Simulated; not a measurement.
## Field-gradient calculation of Fe

- system: Fe (P-1, 2 atoms in the cell)
- method: DFT, PBE, PAW with the program's default frozen-core files, scalar-relativistic, no spin polarisation

The structure derives from a Materials Project entry. It belongs to a series of runs on one base structure; here: equal xy, yz and zx shear strains of -2 %, PAW files.

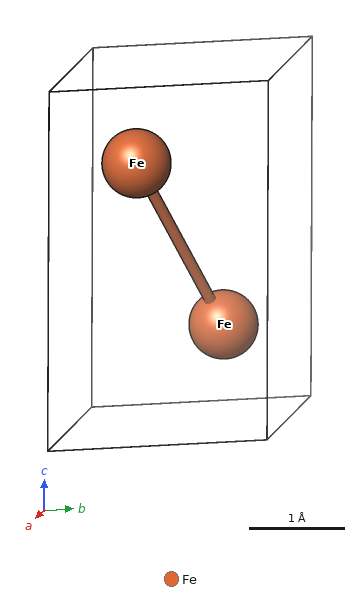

The input geometry (ball-and-stick view of the cell of the calculation, seen slightly off an axis).

**Results in brief**

```tsv
quantity	value
outcome	converged
space group (tolerance 0.01 Å)	P-1 (2)
electrons treated	32
free energy	−8960.8025 eV
Fermi energy	21.962 eV
pressure	11.28 GPa
field gradient V_zz (10²¹ V/m²)	Fe −0.53, Fe −0.53
largest force (length of the vector)	0.072 eV/Å
hardware	1 thread of Intel Xeon (Granite Rapids), 64 GiB of memory available, shared host
wall time	20 s
peak memory	0.9 GiB
```

**Notes**

The run has no spin polarisation, so a magnetic state may lie lower. The cell is under a pressure of 11.3 GPa at this level, so it is not at its equilibrium volume.

**Input file**
```yaml
crystal:
  lattice:
    - [2.4341575853, -0.0243415759, -0.0243415759]
    - [-1.2381592157, 2.1202130936, -0.0089096351]
    - [-0.0384193447, -0.0384193447, 3.84193447]
  atoms:
    - { symbol: Fe, position: [0.3333333333, 0.6666666667, 0.25] }
    - { symbol: Fe, position: [0.6666666667, 0.3333333333, 0.75] }
kpoints:
  mp_grid: { grid: [17, 17, 10] }
scf:
  occupations: { method: fermi_dirac, width: 0.08 }
hamiltonian:
  xc: pbe
  pseudopotentials: { kind: paw }
output:
  forces: true
  stress: true
  eigenvalues: true
  efg: { contact_densities: true }
```

Launch command:
```bash
dft run input.yaml --threads 1 --pin off --max-ram 3072MiB --backend cpu --events-out ev --progress --plain --runs-dir out
```

**Log**
```
Engine: dft, x86_64-unknown-linux-gnu
Pseudopotentials: kind: paw
Pseudopotential: Fe, paw, valence charge 16, recommended cutoff 420 eV (normal), Fe.paw
Functional definition: PBE
  parameter kappa = 0.804
  parameter beta = 0.06672455060314922
  exchange = pbe_x(kappa = kappa, mu = beta*pi^2/3)
  correlation = pbe_c(beta = beta)
Crystal: 2 atoms, lattice volume = 19.708 Å³
Basis set: ecut = 420 eV, 387 PW (Γ), exchange–correlation on 36×36×54 points (8 copies of the dense FFT grid, shifted against one another)
Bands: 20, of which v1, the nominal top of the filled ones, is band 16 counted from 1 (15 counted from 0)
Symmetry: 2 space group operations
Space group: P-1 (ITA 2), of the structure as read, at distance tolerance 2.7e-5 Å
k-points: 1446 of 2890
Non-local potential: Fe, projectors of the file, l = 0: 3, l = 1: 2, l = 2: 3, l = 3: 1
PAW form: soft (Blöchl's): semilocal exchange-correlation on the pseudo side does not see the compensation charge
PAW one-centre angular grid: Fe, 590 points (default); XC on 64 Gauss nodes
Initial density: superposition of atomic densities (neutral atoms: chi_scale 0, normalization atom), corrected by the library's trained network
Initial wavefunctions: pseudopotential atomic-orbital guess
Functional: x = pbe(κ = 0.804, μ = 0.2195149727645171), c = pbe(β = 0.06672455060314922)
SCF iter   1: F=—  HF=-8960.802071 eV  |F-HF|=—  |Δ(HF+E_count)|=         —  Δρ=6.07e-3  dr2=2.43e-3  ethr=1.77e-3  ⟨swp⟩=5.1  Hψ=242742  notcnv=0  defer=972
automatic band count: the SCF goes on with 24 bands, as 20 were too few: the levels above may hold too much charge
preconditioner: auto → none  [metal: Δε(μ)=0.001 eV  Ē_g=11.093 eV  σ=0.080 eV  W_gap=0.00  n_scr=4 (ndim 8)  ℏωp=33.5 eV  f_vac=0.000  D(μ)=2.55/eV (n_scr^D=34)  sad-step TF]
SCF iter   2: F=—  HF=-8960.802330 eV  |F-HF|=—  |Δ(HF+E_count)|=   2.58e-4  Δρ=3.05e-3  dr2=5.77e-4  ethr=7.58e-6  ⟨swp⟩=2.1  Hψ=59343  notcnv=0  defer=1081
SCF iter   3: F=—  HF=-8960.802488 eV  |F-HF|=—  |Δ(HF+E_count)|=   1.58e-4  Δρ=5.51e-4  dr2=2.04e-5  ethr=1.80e-6  ⟨swp⟩=2.2  Hψ=48659  notcnv=0  defer=1081
SCF iter   4: F=—  HF=-8960.802492 eV  |F-HF|=—  |Δ(HF+E_count)|=   4.40e-6  Δρ=5.48e-5  dr2=2.40e-7  ethr=6.39e-8  ⟨swp⟩=2.1  Hψ=46144  notcnv=0  defer=1081
iter 5 did not close the SCF: its close was put off for the readings that it lacked (scf_convergence_deferred on its scf_iter line)
SCF iter   5: F=-8960.802492 eV  HF=-8960.802492 eV  |F-HF|=4.49e-8  |Δ(HF+E_count)|=   2.28e-7  Δρ=2.59e-5  dr2=4.91e-8  ethr=7.49e-10  ⟨swp⟩=2.1  Hψ=54663  notcnv=0  defer=1081
SCF iter   6: F=-8960.802492 eV  HF=-8960.802492 eV  |F-HF|=1.77e-9  |Δ(HF+E_count)|=   1.28e-8  Δρ=5.92e-6  dr2=2.05e-9  ethr=1.53e-10  ⟨swp⟩=6.0  Hψ=139476  notcnv=0
SCF 1 converged in 6 iterations: F = -8960.802492 eV  dr2 = 2.05e-9
  greatest PAW one-centre occupation: 1.000 electrons in one spin orbital (limit 2), on the Fe atom at site 1 (counted from 0), in its partial waves of l = 0
SCF converged after 6 iterations
Free energy (F): -8960.802492 eV
Harris-Foulkes:  -8960.802492 eV  (|F-HF|=1.77e-9)
Internal energy: -8960.749421 eV  (E = F + TS)
E sigma→0 (E₀):  -8960.775956 eV
Entropy (-TS):   -0.053072 eV (-26.536 meV/atom)
Fermi energy:    21.961664 eV
--- Per-component energies (eV) ---
  E_band       = -327.582030
  E_kinetic    = 713.263052
  E_local      = -3768.217249  (includes V_loc(G=0)·N_el)
  E_nonlocal   = 425.586825
  E_hartree    = 1600.178889
  E_xc         = -239.991331
  E_vxc        = -309.355013  (∫ρ·V_xc dr)
  E_paw        = -2726.736789  (= ΣΔE_a)
  E_vpaw       = -589.220023  (= ΣTr[D̂ρ^β])
  E_aug_tail   = 0.001934  (compensation charges beyond the density's cutoff)
  E_ewald      = -4964.834751
  E_smearing   = -0.053072  (= −TS)
  E_closure    = 0.000000  (closes the sum)
  Σ components = -8960.802492   (vs F -8960.802492, Δ=0.00e0)
--- Forces (eV/Å), atoms counted from 1 ---
  atom   1  Fe     0.07170347     0.00108970     0.00989677
  atom   2  Fe    -0.07170347    -0.00108970    -0.00989677
  max |Σ_I F_I| component: 0.00e0 eV/Å
--- Stress (GPa, compression-positive) ---
       10.727663       4.264406       3.749530
        4.264406      10.855700       3.751089
        3.749532       3.751091      12.268828
  P = ⅓ Tr σ = 11.2841 GPa (112.841 kbar)
--- PAW observables at the nuclei: V_zz in 10²¹ V/m², potentials from the cell's mean, atoms counted from 1 ---
  atom   1  Fe V_zz =    -0.534666   η = 0.2521   by run symmetry: allowed
            electrostatic potential = -3216.031898 V   contact ρ = 100586.013762 e/Å³
  atom   2  Fe V_zz =    -0.534666   η = 0.2521   by run symmetry: allowed
            electrostatic potential = -3216.031898 V   contact ρ = 100586.013762 e/Å³
--- Band table (eV; the first three rows and the last of 1446) ---
  k-point 0: bands = ["-65.3419", "-65.1845", "-31.7217", "-31.1140", "-31.1012", "-31.0050", "-31.0033", "-30.9687", "12.7205", "16.7638", "20.0737", "20.3413", "20.3434", "20.5932", "20.8159", "21.0373", "21.1098", "22.4391", "22.6956", "22.7423", "31.0685", "43.4638", "47.0952", "47.9399"]
  k-point 1: bands = ["-65.3381", "-65.1883", "-31.7041", "-31.1114", "-31.0986", "-31.0125", "-31.0076", "-30.9809", "12.8371", "16.7519", "20.0265", "20.2346", "20.3554", "20.5467", "20.7712", "21.1377", "21.2140", "22.0725", "22.6963", "22.7440", "31.6288", "43.3874", "46.8262", "47.5716"]
  k-point 2: bands = ["-65.3269", "-65.1995", "-31.6529", "-31.1040", "-31.0912", "-31.0563", "-31.0151", "-30.9986", "13.1803", "16.6832", "19.9410", "20.0965", "20.2807", "20.4215", "20.6473", "21.2437", "21.3852", "21.4627", "22.6835", "22.7321", "33.0643", "43.1725", "46.1874", "46.5160"]
  k-point 1445: bands = ["-65.2086", "-65.1561", "-31.5899", "-31.4639", "-31.3861", "-31.2678", "-31.1452", "-31.0968", "17.0081", "17.3529", "17.9240", "19.2609", "19.8669", "20.7547", "20.8782", "22.7707", "22.8838", "22.9979", "24.1306", "28.0520", "32.7255", "34.0363", "36.7697", "37.3705"]
```
